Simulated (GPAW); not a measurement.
**Angle-resolved view of monolayer GeS, strain +4 %**

Aim: the bands that angle-resolved photoemission would see on monolayer GeS, strain +4 %, and the vacuum level.

Main program and level: GPAW 26.7.0; DFT, PBEsol, PAW datasets of GPAW, plane waves, scalar-relativistic.

## Step 1: The starting structure

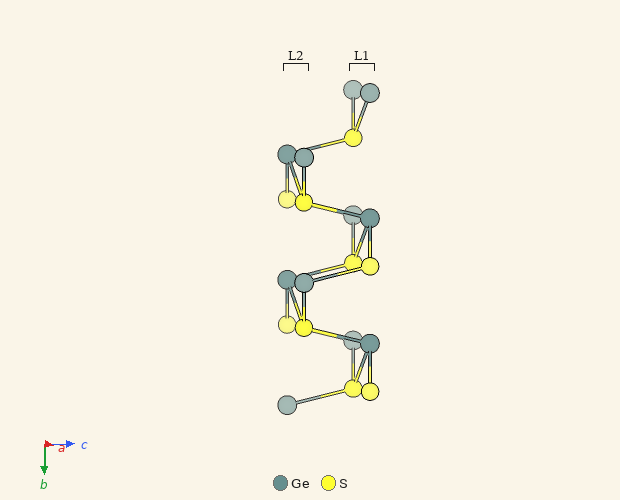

The starting structure, seen from the side, with the c axis across the page (germanium teal, sulfur yellow). 1×2×1 cells are drawn. Some periodic images of atoms are drawn too.

The cell holds 4 atoms: 2 Ge and 2 S. Cell: a = 3.792 Å, b = 4.471 Å, c = 17.681 Å, α = 90.0°, β = 90.0°, γ = 90.0°. It derives from GeS. How the cell was made: sheets cut from a layered crystal; 1 sheet; biaxial strain (%): 4. Regions: L1, 2 atoms (1 S and 1 Ge); L2, 2 atoms (1 Ge and 1 S). Vacuum lies along c.

Coordinates:

```xyz
4
Lattice="3.7918 0.0000 0.0000 0.0000 4.4710 0.0000 0.0000 0.0000 17.6810" Properties=species:S:1:pos:R:3
Ge    2.8439    2.8064   10.1810
S     0.9480    4.4607    9.8834
S     2.8439    2.2252    7.7977
Ge    0.9480    0.5709    7.5000
```

## Step 2: Relaxation

The cut or typed positions aren't at rest, and spectra shift with geometry, so the relaxation comes first.

run.py

```python
import json
import numpy as np
from ase import Atoms
from ase.parallel import paropen
from gpaw import GPAW, PW, FermiDirac, Mixer, MixerDif, setup_paths
from ase.constraints import FixAtoms
from ase.optimize import BFGS

setup_paths.insert(0, '.')
atoms = Atoms(['Ge', 'S', 'S', 'Ge'],
              cell=[[3.79184, 0.0, 0.0], [0.0, 4.47096, 0.0], [0.0, 0.0, 17.68104]],
              scaled_positions=[[0.75, 0.6277, 0.575817], [0.25, 0.9977, 0.558982], [0.75, 0.4977, 0.441018], [0.25, 0.1277, 0.424183]],
              pbc=(True, True, True))
params = dict(mode=PW(420),
              xc='PBEsol',
              kpts={'size': (6, 6, 1), 'gamma': True},
              occupations=FermiDirac(0.02),
              nbands=-8,
              maxiter=200,
              txt='gs.txt',
              mixer=Mixer(0.05, 8, 80))
atoms.calc = calc = GPAW(**params)
opt = BFGS(atoms, trajectory='relax.traj', logfile='relax.log')
done = opt.run(fmax=0.03, steps=45)
atoms.get_potential_energy()
ef = calc.get_fermi_level()
nk, ns = len(calc.get_ibz_k_points()), calc.get_number_of_spins()
out = dict(free=atoms.get_potential_energy(force_consistent=True), ef=ef, nel=calc.get_number_of_electrons(), cell=atoms.cell[:], frac=atoms.get_scaled_positions(wrap=False),
           eig=[[calc.get_eigenvalues(k, s) for k in range(nk)] for s in range(ns)], forces=atoms.get_forces(apply_constraint=False), done=bool(done))
out['v'] = calc.get_electrostatic_potential().mean(axis=(0, 1))
with paropen('out.json', 'w') as f:
    json.dump(out, f, default=lambda a: a.tolist())
```

Command:

```sh
gpaw-setup -f PBEsol Ge > setup.log
gpaw-setup -f PBEsol S > setup.log
OMP_NUM_THREADS=1 mpirun -n 2 gpaw python run.py > run.log
```

Numbers of over 12 decimals in the logs are rounded to 6 here.

Output:

```text
__  _  _
 | _ |_)|_||  |
 |__||  | ||/\| - 26.7.0

units:  Angstrom and eV
cores:  2
OpenMP: True

Versions:

Paths:
        _gpaw.cpython-312-x86_64-linux-gnu.so

Git-hashes:

OMP_NUM_THREADS: 1

Environment variables:
  GPAW_CPUPY:          False
  GPAW_DEBUG:          False
  GPAW_MPI_BACKEND:    cgpaw
  GPAW_MPI_OPTIONS:    None
  GPAW_NO_C_EXTENSION: False
  GPAW_NO_GPU_MPI:     False
  GPAW_TRACE:          False
  GPAW_USE_GPUS:       False

Input parameters:
  mode=PW(ecut=420.0),
  kpts=MonkhorstPack(size=(6, 6, 1), gamma=True),
  maxiter=200,
  mixer=Pulay(name='pulay', nmaxold=8, beta=0.05, weight=80, sigma=0.015, g_ss=None),
  nbands=-8,
  occupations=Occupations(name='fermi-dirac', width=0.02, fixmagmom=False),
  xc=XC(name='PBEsol')

Diagonalizing LCAO Hamiltonian
Converting LCAO to pw mode
    .--------.
   /|        |
  / |        |
 *  |        |
 |  |        |
 |  |        |
 |  |        |
 |  |        |
 |  |        |
 |  |        |
 |  | S   Ge |
 |  |        |
 |  |        |
 |  |        |
 |  |    S   |
 |  Ge       |
 |  |        |
 |  |        |
 |  |        |
 |  |        |
 |  |        |
 |  |        |
 |  .--------.
 | /        /
 |/        /
 *--------*

Atoms  # Å, Bohr magnetons
|   | symbol |        x |        y |         z |    initial magnetic moments |
|---|--------|----------|----------|-----------|-----------------------------|
| 0 |     Ge | 2.843880 | 2.806422 | 10.181043 | ( 0.0000,  0.0000,  0.0000) |
| 1 |      S | 0.947960 | 4.460677 |  9.883383 | ( 0.0000,  0.0000,  0.0000) |
| 2 |      S | 2.843880 | 2.225197 |  7.797657 | ( 0.0000,  0.0000,  0.0000) |
| 3 |     Ge | 0.947960 | 0.570942 |  7.499997 | ( 0.0000,  0.0000,  0.0000) |

Unit cell  # Å
| periodic |        x |        y |         z |   lengths |    angles |
|----------|----------|----------|-----------|-----------|-----------|
|      yes | 3.791840 | 0.000000 |  0.000000 |  3.791840 | 90.000000 |
|      yes | 0.000000 | 4.470960 |  0.000000 |  4.470960 | 90.000000 |
|      yes | 0.000000 | 0.000000 | 17.681040 | 17.681040 | 90.000000 |

Number of symmetries: 1
Symmetry operations  # r_c * U_cc + t_c -> r_c
|   | kind |            matrix            |
|---|------|------------------------------|
| 0 |  E   |  1, 0, 0,  0, 1, 0,  0, 0, 1 |

BZ-sampling:
  Number of BZ points: 36
  Number of IBZ points: 20

  Monkhorst-Pack size: [6, 6, 1]
  Monkhorst-Pack shift: [0.083333, 0.083333, 0.0]

K-points  # in reciprocal-cell coordinates
|     |                                coordinates |     weight |
|-----|--------------------------------------------|------------|
|   0 | (  0.00000000,   0.00000000,   0.00000000) | 0.02777778 |
|   1 | (  0.00000000,   0.16666667,   0.00000000) | 0.05555556 |
|   2 | (  0.00000000,   0.33333333,   0.00000000) | 0.05555556 |
|   3 | (  0.00000000,   0.50000000,   0.00000000) | 0.02777778 |
|   4 | (  0.16666667,  -0.33333333,   0.00000000) | 0.05555556 |
|   5 | (  0.16666667,  -0.16666667,   0.00000000) | 0.05555556 |
|   6 | (  0.16666667,   0.00000000,   0.00000000) | 0.05555556 |
|   7 | (  0.16666667,   0.16666667,   0.00000000) | 0.05555556 |
|   8 | (  0.16666667,   0.33333333,   0.00000000) | 0.05555556 |
|   9 | (  0.16666667,   0.50000000,   0.00000000) | 0.05555556 |
| ... |                                            |            |
|  19 | (  0.50000000,   0.50000000,   0.00000000) | 0.02777778 |

Plane wave coefficients: 5876
Cutoff: 420.0 eV

Spin-components: 1 (collinear spins)
Bands:           18
Projectors:      20
Spin-degeneracy: 2
Datatype:        complex128

  Storage: CPU
  Wave functions: 33_828_480 bytes (16_914_240 per core)
  Projectors: 43_225_280 bytes (21_612_640 per core)

Parallelization:
  kpt:    2
  domain: 1
  band:   1

Density:
  Valence electrons: 20.0
  Components: 1
  Grid points: [18 24 84]
  Charge: 0.0  # |e|

Potential:
  Grid points: [18 24 84]

species:
  Ge:
    name:    Germanium
    Z:       32.0
    valence: 4
    core:    28
    charge:  0.0  # [|e|]
    compensation charges:
      type: gauss
      rc: 0.32  # [Å]
      lmax: 2
    cutoffs:
      filter: 1.77  # [Å]
      core: 3.42  # [Å]
    projectors
    | kind |    occ | energy [eV] | rcut [Å] |
    |------|--------|-------------|----------|
    |   4s |  2.000 |     -11.738 |    1.005 |
    |   4p |  2.000 |      -3.898 |    1.005 |
    |    s |        |      15.473 |    1.005 |
    |    p |        |      23.314 |    1.005 |
    |    d |        |       0.000 |    1.005 |

    Using partial waves for Ge as LCAO basis

  S:
    name:    Sulfur
    Z:       16.0
    valence: 6
    core:    10
    charge:  0.0  # [|e|]
    compensation charges:
      type: gauss
      rc: 0.24  # [Å]
      lmax: 2
    cutoffs:
      filter: 1.77  # [Å]
      core: 1.66  # [Å]
    projectors
    | kind |    occ | energy [eV] | rcut [Å] |
    |------|--------|-------------|----------|
    |   3s |  2.000 |     -17.192 |    0.974 |
    |   3p |  4.000 |      -6.978 |    0.979 |
    |    s |        |      10.020 |    0.974 |
    |    p |        |      20.234 |    0.979 |
    |    d |        |       0.000 |    0.900 |

    Using partial waves for S as LCAO basis

Reference energy: -135791.918536  # eV

eigensolver:
  PPCG
  Converge bands: occupied
  niter=2

density mixing:
  Pulay-Mixer
  Linear mixing parameters: 0.05
  Old densities: 8
  Fourier metric: weight=80, sigma=0.015

occupation numbers:
  Fermi-Dirac:
    width: 0.0200  # eV

poisson solver:
  ecut: 3360.0  # eV

xc functional:
  name: PBEsol with 2 nearest neighbor stencil

Initialization done in: 3.016 s

convergence criteria:
- Maximum [total energy] change in last 3 cyles: 0.0005 eV / valence electron
- Maximum integral of absolute [dens]ity change: 0.0001 electrons / valence electron
- Maximum integral of absolute [eigenst]ate change: 4e-08 eV^2 / valence electron
maximum number of iterations: 200

SCF iterations
|iter     |     time |      energy | eigst |  dens |
|---------|----------|-------------|-------|-------|
|iter:   1|          |  -19.708954 | -0.32 |       |
|iter:   2|          |  -19.607406 | -1.80 | -0.96 |
|iter:   3|          |  -19.272905 | -1.99 | -1.01 |
|iter:   4|          |  -19.266138 | -3.28 | -1.29 |
|iter:   5|          |  -19.243299 | -2.89 | -1.34 |
|iter:   6|          |  -19.248543 | -3.29 | -1.99 |
|iter:   7|          |  -19.240359c| -3.37 | -1.95 |
|iter:   8|          |  -19.240375c| -4.93 | -2.54 |
|iter:   9|          |  -19.240317c| -5.02 | -2.53 |
|iter:  10|          |  -19.240150c| -5.08 | -2.65 |
|iter:  11|          |  -19.240153c| -6.25 | -2.86 |
[...]
Entropy:          -0.000000
  Spinorbit:         0.000000
  ----------------------------
  Free energy:     -19.311427
  Extrapolated:    -19.311427

dipole moment: (0.000300, 9.258831, 0.001416)  # |e|*Ang

Fermi level: -1.115
Eigenvalues  # (at kpt = [0.000, 0.000, 0.000])
| band index |      eig [eV] | occ [0-2] |
|------------|---------------|-----------|
[...]
|        ... |               |           |
[...]
Gap: 1.836 eV
Transition (v -> c):
  (s=0, k=0, n=9, [0.00, 0.00, 0.00]) -> (s=0, k=2, n=10, [0.00, 0.33, 0.00])
Direct/indirect transitions are different
Direct gap: 1.971 eV
Transition at: (s=0, k=2, n=9, [0.00, 0.33, 0.00])

Forces  # eV/Ang
|        x |        y |        z |
|----------|----------|----------|
[...]
Force computation time: 0.175  # s
    .--------.
   /|        |
  / |        |
 *  |        |
[...]
|  | S      |
 |  |     Ge |
[...]
|  |    S   |
 |  Ge       |
[...]
|  .--------.
 | /        /
 |/        /
 *--------*

Atoms  # Å, Bohr magnetons
|   | symbol |        x |        y |         z |    initial magnetic moments |
|---|--------|----------|----------|-----------|-----------------------------|
| 0 |     Ge | 2.843880 | 2.829409 | 10.081515 | ( 0.0000,  0.0000,  0.0000) |
| 1 |      S | 0.947960 | 4.439296 |  9.902403 | ( 0.0000,  0.0000,  0.0000) |
| 2 |      S | 2.843880 | 2.203826 |  7.778712 | ( 0.0000,  0.0000,  0.0000) |
| 3 |     Ge | 0.947960 | 0.593923 |  7.599591 | ( 0.0000,  0.0000,  0.0000) |

Unit cell  # Å
| periodic |        x |        y |         z |   lengths |    angles |
|----------|----------|----------|-----------|-----------|-----------|
|      yes | 3.791840 | 0.000000 |  0.000000 |  3.791840 | 90.000000 |
|      yes | 0.000000 | 4.470960 |  0.000000 |  4.470960 | 90.000000 |
|      yes | 0.000000 | 0.000000 | 17.681040 | 17.681040 | 90.000000 |

Initialization done in: 0.381 s

convergence criteria:
- Maximum [total energy] change in last 3 cyles: 0.0005 eV / valence electron
- Maximum integral of absolute [dens]ity change: 0.0001 electrons / valence electron
- Maximum integral of absolute [eigenst]ate change: 4e-08 eV^2 / valence electron
maximum number of iterations: 200

SCF iterations
|iter     |     time |      energy | eigst |  dens |
|---------|----------|-------------|-------|-------|
|iter:   1|          |  -19.312810c| -3.55 |       |
[...]
|iter:   6|          |  -19.311825c| -6.80 | -3.68 |
|iter:   7|          |  -19.311824c| -6.92 | -3.76 |
|iter:   8|          |  -19.311824c| -7.75c| -4.11c|

Converged in 8 steps
SCF loop duration: 11.517 s (1.440 s/step)
Energy contributions relative to reference atoms: (reference = -135791.918536)

Energy contributions:
  Kinetic:          19.627325
  Coulomb:         -21.707240
  Zero:              0.084163
  External:          0.000000
  Xc:              -17.316072
  Entropy:          -0.000000
  Spinorbit:         0.000000
  ----------------------------
  Free energy:     -19.311824
  Extrapolated:    -19.311824

dipole moment: (-0.000006, 9.252456, -0.000009)  # |e|*Ang

Fermi level: -1.115
Eigenvalues  # (at kpt = [0.000, 0.000, 0.000])
| band index |      eig [eV] | occ [0-2] |
|------------|---------------|-----------|
[...]
|        ... |               |           |
[...]
Gap: 1.817 eV
Transition (v -> c):
  (s=0, k=0, n=9, [0.00, 0.00, 0.00]) -> (s=0, k=2, n=10, [0.00, 0.33, 0.00])
Direct/indirect transitions are different
Direct gap: 1.978 eV
Transition at: (s=0, k=2, n=9, [0.00, 0.33, 0.00])

Forces  # eV/Ang
|        x |        y |        z |
|----------|----------|----------|
| -0.00000 | -0.03245 | -0.01343 |  # Ge   0
|  0.00000 |  0.03394 | -0.03730 |  # S    1
| -0.00000 |  0.03381 |  0.03700 |  # S    2
|  0.00000 | -0.03235 |  0.01335 |  # Ge   3

Force computation time: 0.194  # s
    .--------.
   /|        |
  / |        |
 *  |        |
[...]
|  | S      |
 |  |     Ge |
 |  |        |
 |  |        |
 |  |    S   |
 |  Ge       |
 |  |        |
 |  |        |
 |  |        |
 |  |        |
 |  |        |
 |  |        |
 |  .--------.
 | /        /
 |/        /
 *--------*

Atoms  # Å, Bohr magnetons
|   | symbol |        x |        y |         z |    initial magnetic moments |
|---|--------|----------|----------|-----------|-----------------------------|
| 0 |     Ge | 2.843880 | 2.829941 | 10.086751 | ( 0.0000,  0.0000,  0.0000) |
| 1 |      S | 0.947960 | 4.438560 |  9.890041 | ( 0.0000,  0.0000,  0.0000) |
| 2 |      S | 2.843880 | 2.203082 |  7.791038 | ( 0.0000,  0.0000,  0.0000) |
| 3 |     Ge | 0.947960 | 0.594461 |  7.594335 | ( 0.0000,  0.0000,  0.0000) |

Unit cell  # Å
| periodic |        x |        y |         z |   lengths |    angles |
|----------|----------|----------|-----------|-----------|-----------|
|      yes | 3.791840 | 0.000000 |  0.000000 |  3.791840 | 90.000000 |
|      yes | 0.000000 | 4.470960 |  0.000000 |  4.470960 | 90.000000 |
|      yes | 0.000000 | 0.000000 | 17.681040 | 17.681040 | 90.000000 |

Initialization done in: 0.382 s

convergence criteria:
- Maximum [total energy] change in last 3 cyles: 0.0005 eV / valence electron
- Maximum integral of absolute [dens]ity change: 0.0001 electrons / valence electron
- Maximum integral of absolute [eigenst]ate change: 4e-08 eV^2 / valence electron
maximum number of iterations: 200

SCF iterations
|iter     |     time |      energy | eigst |  dens |
|---------|----------|-------------|-------|-------|
|iter:   1|          |  -19.313489c| -3.30 |       |
|iter:   2|          |  -19.313003c| -4.99 | -2.42 |
|iter:   3|          |  -19.311702c| -4.10 | -2.49 |
|iter:   4|          |  -19.311697c| -5.78 | -3.06 |
|iter:   5|          |  -19.311624c| -5.88 | -3.10 |
|iter:   6|          |  -19.311621c| -6.60 | -3.54 |
|iter:   7|          |  -19.311618c| -6.62 | -3.62 |
|iter:   8|          |  -19.311618c| -7.73c| -3.95 |
|iter:   9|          |  -19.311618c| -7.62c| -4.03c|

Converged in 9 steps
SCF loop duration: 13.034 s (1.448 s/step)
Energy contributions relative to reference atoms: (reference = -135791.918536)

Energy contributions:
  Kinetic:          19.945321
  Coulomb:         -21.959045
  Zero:              0.083479
  External:          0.000000
  Xc:              -17.381373
  Entropy:          -0.000000
  Spinorbit:         0.000000
  ----------------------------
  Free energy:     -19.311618
  Extrapolated:    -19.311618

dipole moment: (0.000021, 9.248924, 0.000046)  # |e|*Ang

Fermi level: -1.115
Eigenvalues  # (at kpt = [0.000, 0.000, 0.000])
| band index |      eig [eV] | occ [0-2] |
|------------|---------------|-----------|
[...]
|        ... |               |           |
[...]
|         10 |        -0.159 |     0.000 |
|         11 |         0.190 |     0.000 |
|         12 |         0.822 |     0.000 |
|         13 |         1.776 |     0.000 |
|         14 |         2.350 |     0.000 |
|         15 |         3.061 |     0.000 |
|         16 |         3.217 |     0.000 |
|         17 |         3.738 |     0.000 |

Gap: 1.795 eV
Transition (v -> c):
  (s=0, k=0, n=9, [0.00, 0.00, 0.00]) -> (s=0, k=2, n=10, [0.00, 0.33, 0.00])
Direct/indirect transitions are different
Direct gap: 1.988 eV
Transition at: (s=0, k=2, n=9, [0.00, 0.33, 0.00])

Forces  # eV/Ang
|        x |        y |        z |
|----------|----------|----------|
| -0.00000 | -0.01753 |  0.00818 |  # Ge   0
|  0.00000 |  0.01894 |  0.01825 |  # S    1
| -0.00000 |  0.01902 | -0.01735 |  # S    2
|  0.00000 | -0.01762 | -0.00751 |  # Ge   3

Force computation time: 0.165  # s

timing:  # [seconds]
  Total:  198.754  # ━━━━━━━━━━━━━━━━━━━━━━━━━━━━━━━━━━━━━━━━━━━━━━━━━━━━━━━━
  Init:     2.441  # ╸
  SCF:    188.701  # ━━━━━━━━━━━━━━━━━━━━━━━━━━━━━━━━━━━━━━━━━━━━━━━━━━━━━
  Forces:   2.260  # ╸
  Move:     4.389  # ━

Max RSS: 244.754  # MiB
```

It took 3.3 min on 2 MPI ranks of Intel Xeon at 2.80GHz (Skylake/Cascade Lake), shared host; 6.5 min of CPU time.

Step by step:

```
step  energy less that of the first step (eV)  largest force (eV/Å)
   1                                   0.0000                0.7049
   2                                  -0.0170                0.6173
   3                                  -0.0665                0.1266
   4                                  -0.0672                0.0801
   5                                  -0.0675                0.0709
   6                                  -0.0692                0.1156
   7                                  -0.0699                0.0927
   8                                  -0.0705                0.0519
   9                                  -0.0711                0.0499
  10                                  -0.0713                0.0719
  11                                  -0.0717                0.0504
  12                                  -0.0715                0.0263
```

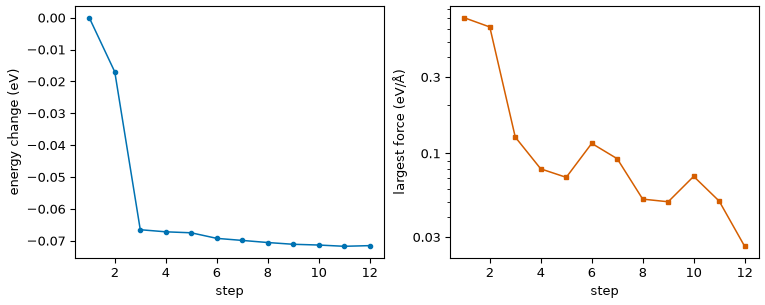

Energy and largest force along the relaxation.

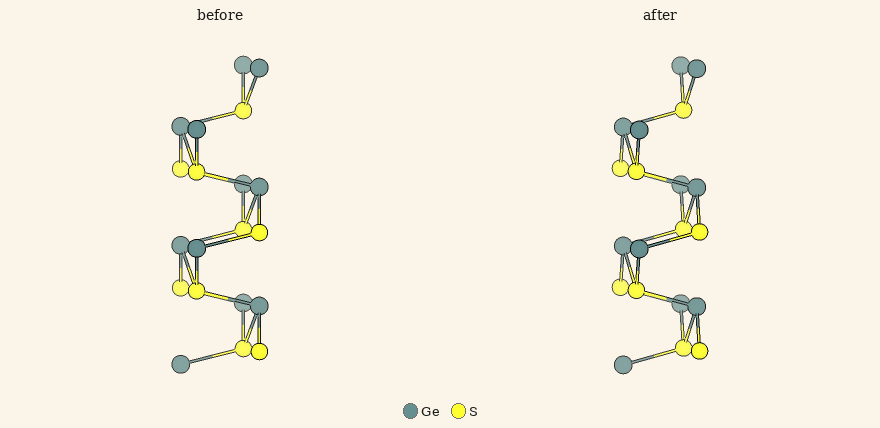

The structure before and after the relaxation, drawn at the same scale.

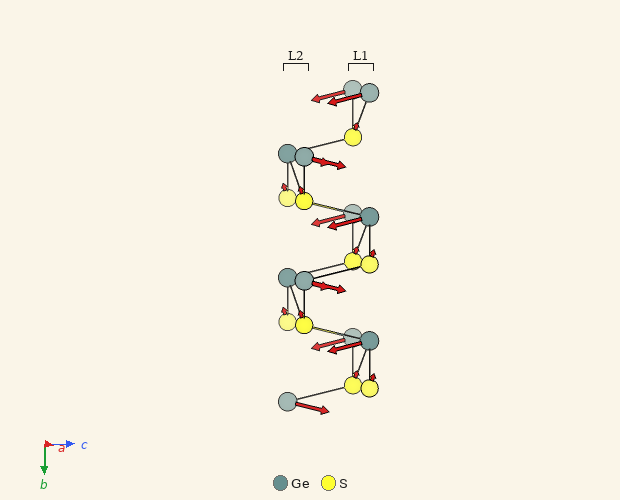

Displacements in the relaxation, exaggerated; the longest in the cell stands for 0.10 Å. 1×2×1 cells are drawn. Some periodic images of atoms are drawn too.

The atoms that moved most (Å):

```
atom     dx      dy      dz  length
 Ge4  0.000   0.024   0.094   0.097
 Ge1  0.000   0.024  -0.094   0.097
  S2  0.000  -0.022   0.007   0.023
  S3  0.000  -0.022  -0.007   0.023
```

The relaxed structure:

```cif
data_structure
_symmetry_space_group_name_H-M 'P 1'
_symmetry_Int_Tables_number 1
_cell_length_a 3.7918
_cell_length_b 4.4710
_cell_length_c 17.6810
_cell_angle_alpha 90.000
_cell_angle_beta 90.000
_cell_angle_gamma 90.000
_cell_volume 299.75
loop_
_atom_site_label
_atom_site_type_symbol
_atom_site_fract_x
_atom_site_fract_y
_atom_site_fract_z
_atom_site_occupancy
Ge1 Ge 0.75000 0.63296 0.57048 1
S2 S 0.25000 0.99275 0.55936 1
S3 S 0.75000 0.49275 0.44064 1
Ge4 Ge 0.25000 0.13296 0.42952 1
```

This step gave:

| Quantity | Value |
| --- | --- |
| free energy | -19.31 eV |
| Fermi energy | -1.115 eV |
| gap on the k-mesh | 1.795 eV |
| ionisation potential, upper face | 5.208 eV |
| upper vacuum level less the lowest empty level (Kohn–Sham affinity) | 3.412 eV |
| ionisation potential, lower face | 5.208 eV |

The relaxation ends 18 meV an atom lower, with a reported largest force of 0.026 eV/Å.

[end of part 1 of 2]

[Logs are printed without paths, hosts, clocks, repeated set-up lines and the standing remarks that a program may print on its own settings, such as how far it seeks lower states.]

[Hosts, paths, dates, database ids (printed as entryN), source tags and the programs' standing remarks are cut or masked in the printed files.]

[Maps of the electrostatic potential energy from the unnamed code leave out the sawtooth potential of an applied field or a dipole correction, so their vacuum need not be flat; work functions include it.]
